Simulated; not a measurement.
# A series of single points on Sr

System: Sr (Fm-3m, 1 atom in the cell).
Method: Kohn-Sham DFT of a periodic cell, PBE, built-in PAW, no spin polarisation.

The 5 runs differ only in the geometry, by an even scaling of the cell at fixed fractional positions. The structure derives from an entry of the Crystallography Open Database.

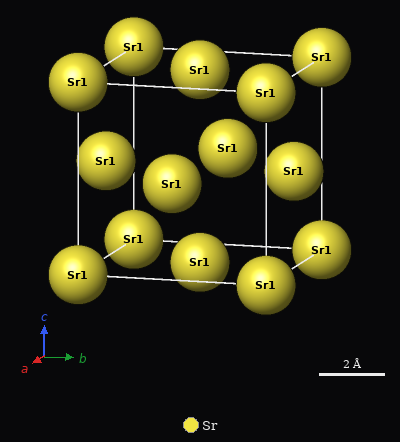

Figure 1. The structure of run 3 (spheres-only view of the cell 4 times as large as that of the calculation, set on its symmetry axes, seen slightly off an axis; atoms are numbered from 1 in the order of the input). An atom can appear more than once, as a periodic image.

## Input of run 3
```yaml
crystal:
  lattice:
    - [0.0, 3.0219309284, 3.0219309284]
    - [3.0219309284, 0.0, 3.0219309284]
    - [3.0219309284, 3.0219309284, 0.0]
  atoms:
    - { symbol: Sr, position: [0.0, 0.0, 0.0] }
hamiltonian:
  xc: pbe
  pseudopotentials: { kind: paw }
kpoints:
  mp_grid: { grid: [8, 8, 8] }
scf:
  occupations: { method: fermi_dirac, width: 0.05 }
output:
  forces: true
  stress: true
  eigenvalues: true
```

Command:
```bash
dft run input.yaml --threads 2 --pin off --max-ram 5632MiB --backend cpu --events-out ev --progress --plain --runs-dir out
```

Lattice vectors (Å) and fractional positions of run 3:
```
   0.000000    3.021931    3.021931
   3.021931    0.000000    3.021931
   3.021931    3.021931    0.000000
Sr  0.000000  0.000000  0.000000
```

Run 4 differs from it as follows:
```diff
-    - [0.0, 3.0219309284, 3.0219309284]
-    - [3.0219309284, 0.0, 3.0219309284]
-    - [3.0219309284, 3.0219309284, 0.0]
+    - [0.0, 3.04235, 3.04235]
+    - [3.04235, 0.0, 3.04235]
+    - [3.04235, 3.04235, 0.0]
```

## Results, with one run withheld

```csv
run,volume per atom (Å³),"free energy per atom, from the lowest run given (meV)",pressure (GPa)
1,52.940,1.99,0.40
2,54.067,0.10,0.14
3,55.193,0.00,−0.10
4,56.319,?,?
5,58.572,8.90,−0.71
```

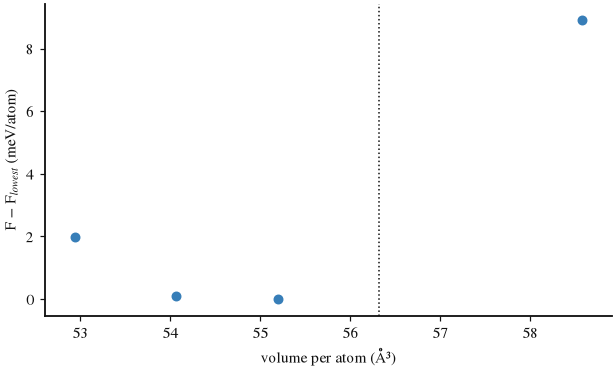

Figure 2. Free energy per atom of the runs given; the dotted line marks run 4.

What should run 4 give?

A quadratic polynomial in V^(−2/3) (the Birch–Murnaghan form), fitted to the 4 runs given, misses them by at most 0.01 meV per atom. With x = V^(−2/3) − 0.06904 Å⁻², it reads F = −0.038199 − 696.43 x + 9.3946e+05 x² (meV per atom). At run 4 it gives 1.54 meV per atom, and the run itself gives 1.52. The slope of the fit gives a pressure −dF/dV of −0.33 GPa there, and the run prints −0.33 GPa. The fit has its minimum at 54.684 Å³ per atom, where V d²F/dV² gives 11.8 GPa: the bulk modulus at this level, since symmetry fixes the shape and the positions.

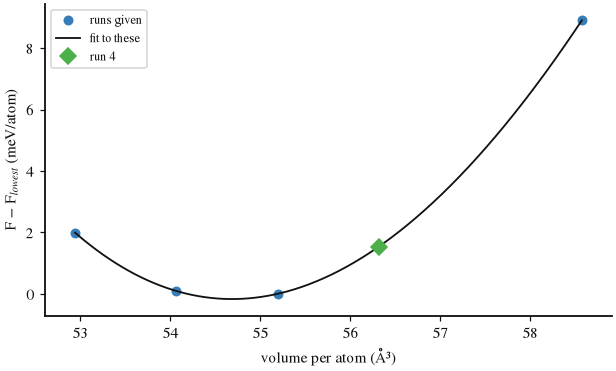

Figure 3. The fit and the withheld run.

## Output, shortened to warnings, some set-up lines, iterations and results (run 4)
```
Basis set: ecut = 420 eV, 1067 PW (Γ), exchange–correlation on 60×60×60 points (8 copies of the dense FFT grid, shifted against one another)
Symmetry: 48 space group operations
k-points: 29 of 512
Initial density: superposition of atomic densities (neutral atoms: chi_scale 0, normalization atom), corrected by the library's trained network
[...]
SCF iter   1: F=—  HF=-3544.227686 eV  |F-HF|=—  |Δ(HF+E_count)|=         —  Δρ=9.53e-4  dr2=7.95e-4  ethr=1.77e-3  ⟨swp⟩=7.1  Hψ=2288  notcnv=0
SCF iter   2: F=—  HF=-3544.228142 eV  |F-HF|=—  |Δ(HF+E_count)|=   4.56e-4  Δρ=6.11e-4  dr2=4.17e-4  ethr=7.95e-6  ⟨swp⟩=2.5  Hψ=665  notcnv=0
SCF iter   3: F=—  HF=-3544.228169 eV  |F-HF|=—  |Δ(HF+E_count)|=   2.72e-5  Δρ=2.29e-4  dr2=4.54e-5  ethr=4.17e-6  ⟨swp⟩=1.0  Hψ=261  notcnv=0
SCF iter   4: F=—  HF=-3544.228157 eV  |F-HF|=—  |Δ(HF+E_count)|=   1.25e-5  Δρ=1.08e-4  dr2=2.83e-6  ethr=4.54e-7  ⟨swp⟩=2.4  Hψ=377  notcnv=0
SCF iter   5: F=—  HF=-3544.228157 eV  |F-HF|=—  |Δ(HF+E_count)|=   6.12e-7  Δρ=2.94e-5  dr2=1.97e-7  ethr=2.83e-8  ⟨swp⟩=3.0  Hψ=426  notcnv=0
SCF iter   6: F=-3544.228157 eV  HF=-3544.228157 eV  |F-HF|=5.50e-9  |Δ(HF+E_count)|=   5.15e-8  Δρ=6.98e-6  dr2=1.29e-8  ethr=1.00e-9  ⟨swp⟩=6.0  Hψ=1390  notcnv=0
SCF 1 converged in 6 iterations: F = -3544.228157 eV  dr2 = 1.29e-8
SCF converged after 6 iterations
Free energy (F): -3544.228157 eV
Harris-Foulkes:  -3544.228157 eV  (|F-HF|=5.50e-9)
Internal energy: -3544.219356 eV  (E = F + TS)
E sigma→0 (E₀):  -3544.223756 eV
Entropy (-TS):   -0.008801 eV (-8.801 meV/atom)
Fermi energy:    4.880685 eV
--- Per-component energies (eV) ---
  E_band       = -138.272066
  E_kinetic    = 241.200717
  E_local      = -777.329399  (includes V_loc(G=0)·N_el)
  E_nonlocal   = 202.842057
  E_hartree    = 197.422209
  E_xc         = -171.130683
  E_vxc        = -159.117475  (∫ρ·V_xc dr)
  E_paw        = -2694.712806  (= ΣΔE_a)
  E_vpaw       = -40.710385  (= ΣTr[D̂ρ^β])
  E_aug_tail   = -0.000001  (compensation charges beyond the density's cutoff)
  E_ewald      = -542.511450
  E_smearing   = -0.008801  (= −TS)
  E_closure    = 0.000000  (closes the sum)
  Σ components = -3544.228157   (vs F -3544.228157, Δ=0.00e0)
--- Forces (eV/Å), atoms counted from 1 ---
  atom   1  Sr    -0.00000000    -0.00000000     0.00000000
  max |Σ_I F_I| component: 6.57e-32 eV/Å
--- Stress (GPa, compression-positive) ---
       -0.325744      -0.000000       0.000000
       -0.000000      -0.325744       0.000000
       -0.000000       0.000000      -0.325744
  P = ⅓ Tr σ = -0.3257 GPa (-3.257 kbar)
```

Cost: 5 timed runs behind this (PBE single point) took 0.45 to 0.48 s of wall time each (median 0.46 s), on 2 threads of Arm Neoverse V2. The hosts were shared, and the program was a development build.
